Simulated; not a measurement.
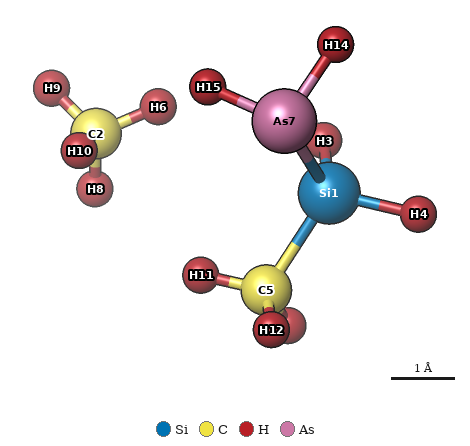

Figure 1. The structure (ball-and-stick view, seen at a tilt; atoms are numbered from 1 in the order of the input). Bond lengths as drawn: As–H 1.52 Å, As–Si 2.37 Å, C–H 1.09 Å, C–Si 1.87 Å and H–Si 1.49 Å.

## Single-point calculation, with input and output: C$_{2}$H$_{11}$AsSi

The run: single-point calculation of C$_{2}$H$_{11}$AsSi. Method and program: RKS PBE0-D4/def2-TZVPP.

The geometry is the product side of a reaction. The reaction was set up to form Si1–As7 and C2–H6 and to break Si1–C2 and H6–As7 (atoms counted from 1 in the order of the input); sticks are drawn by distance alone. The geometry comes from this level: PBE0-D4/def2-TZVP.

The input:
```yaml
crystal:
  periodic: [false, false, false]
  atoms:
    - {symbol: Si, position_ang: [-1.544935, 0.654234, -0.181268]}
    - {symbol: C, position_ang: [1.828813, -1.719588, 0.200426]}
    - {symbol: H, position_ang: [-1.719344, -0.822159, -0.104928]}
    - {symbol: H, position_ang: [-2.872693, 1.255613, -0.487232]}
    - {symbol: C, position_ang: [-0.307149, 1.098109, -1.512646]}
    - {symbol: H, position_ang: [0.773451, -1.777360, 0.466062]}
    - {symbol: As, position_ang: [-0.847230, 1.571289, 1.887675]}
    - {symbol: H, position_ang: [1.936944, -1.803937, -0.880839]}
    - {symbol: H, position_ang: [2.369228, -2.533604, 0.682659]}
    - {symbol: H, position_ang: [2.238734, -0.766848, 0.535623]}
    - {symbol: H, position_ang: [0.670898, 0.665425, -1.292110]}
    - {symbol: H, position_ang: [-0.193109, 2.181736, -1.588124]}
    - {symbol: H, position_ang: [-0.634932, 0.720204, -2.484004]}
    - {symbol: H, position_ang: [-1.898731, 0.791162, 2.663862]}
    - {symbol: H, position_ang: [0.200156, 0.485824, 2.094845]}
basis:
  gaussian: {orbitals: def2-TZVPP}
hamiltonian: {xc: pbe0, dispersion: d4}
output: {orbitals: {seedname: orbitals}}
```

Run on 8 threads of Arm Neoverse V2, 108 GiB of memory available, shared host.

Command:
```bash
dft run in.yaml --threads 8 --pin off --events-out ev --progress --plain --max-ram 19148MiB
```

What the program printed:
```
Functional definition: PBE0
  name "PBE0"
  cite "Adamo & Barone, J. Chem. Phys. 110, 6158 (1999) doi:10.1063/1.478522"
  cite "Perdew, Burke & Ernzerhof, Phys. Rev. Lett. 77, 3865 (1996) doi:10.1103/PhysRevLett.77.3865"
  parent pbe
  parameter a = 0.25
  parameter kappa = 0.804
  parameter beta = 0.06672455060314922
  exchange = (1 - a)*pbe_x(kappa = kappa, mu = beta*pi^2/3) + a*exact_x
  correlation = pbe_c(beta = beta)
1723 factors; their error is unknown
mean field evaluation 1: about -70950.6705 eV, gradient 6.6e1 eV
mean field evaluation 2: about -70947.9148 eV, gradient 6.8e1 eV
mean field evaluation 4: about -70960.1603 eV, gradient 2.8e0 eV
mean field evaluation 8: about -70960.4286 eV, gradient 2.1e-1 eV
mean field evaluation 16: about -70960.4286 eV, gradient 3.2e-5 eV
mean field -70960.42863859 eV, -2607.7476537622 hartree, gradient 3.2e-5 eV, S^2 0.000000; 0 other end points of the search recorded, 0 dependent functions left out
reference -70960.42867709 eV, -2607.7476551770 hartree; 35, 35 occupied and 271, 271 virtual orbitals, 1723 factors
Total energy: -70960.67454027 eV, -2607.7566904823 hartree
```

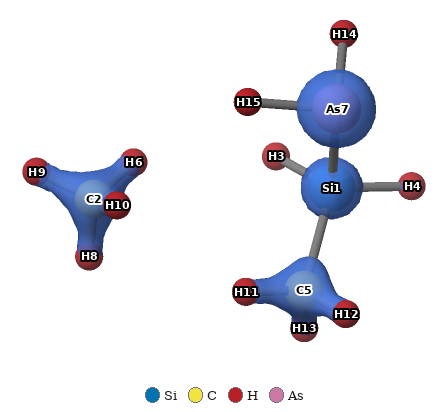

Figure 2. Isosurface of the electron density at 1.5 e/Å³ (blue), seen at a tilt. At this value the surface falls into eight separate pieces. It is pinched off along the Si···H (3.42 Å), C–Si (1.87 Å) and Si–As (2.37 Å) contacts. On the grid the lowest density along these lines, outside the cores, is 0.02 e/Å³ (Si···H, 3.42 Å), 0.82 e/Å³ (C–Si, 1.87 Å), 0.6 e/Å³ (Si–As, 2.37 Å) and 1.9 e/Å³ (C–H, 1.09 Å).

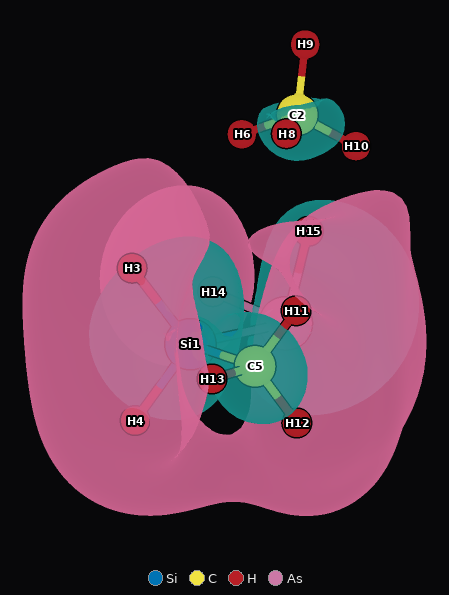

Figure 3. The LUMO at ±0.05 Å⁻³ᐟ² (teal and pink are the two phases), seen at an oblique angle. By Hirshfeld shares it lies mainly on As7 (30 %), Si1 (25 %) and H14 (10 %). Its energy is 0.25 eV.

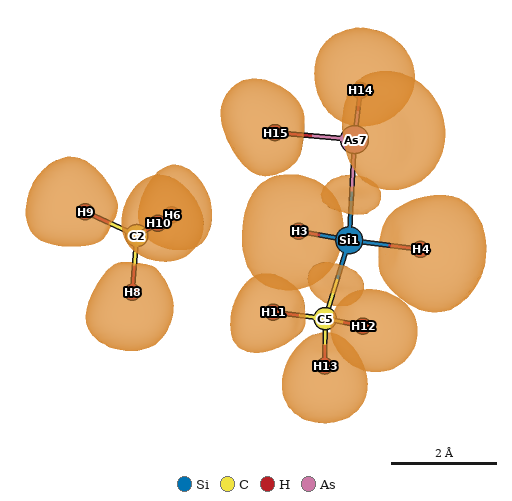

Figure 4. Isosurface of the ELF at 0.85 (orange), seen face on. Core shells and regions of very low density are left out. Along the contacts the grid gives the following. C–Si (1.87 Å): the ELF peaks at about 0.95 between the atoms, which marks localised, shared-pair bonding.

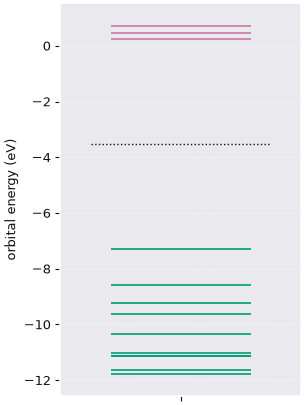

Figure 5. Orbital energies near the frontier; the dotted line parts filled from empty levels, and levels within 0.02 eV of each other stand side by side. Highest filled −7.28 eV, lowest empty 0.25 eV, 7.53 eV apart.

Summary:

| quantity | value |
| --- | --- |
| outcome | converged |
| total energy | −70960.6745 eV |
| mean-field energy | −70960.4287 eV |
| dispersion energy | −0.2459 eV |
| SCF solution under orbital rotations | stable |
| HOMO | −7.28 eV |
| LUMO | 0.25 eV |
| wall time | 2.9 s (CPU time 20 s) |
| peak memory | 1 GiB |
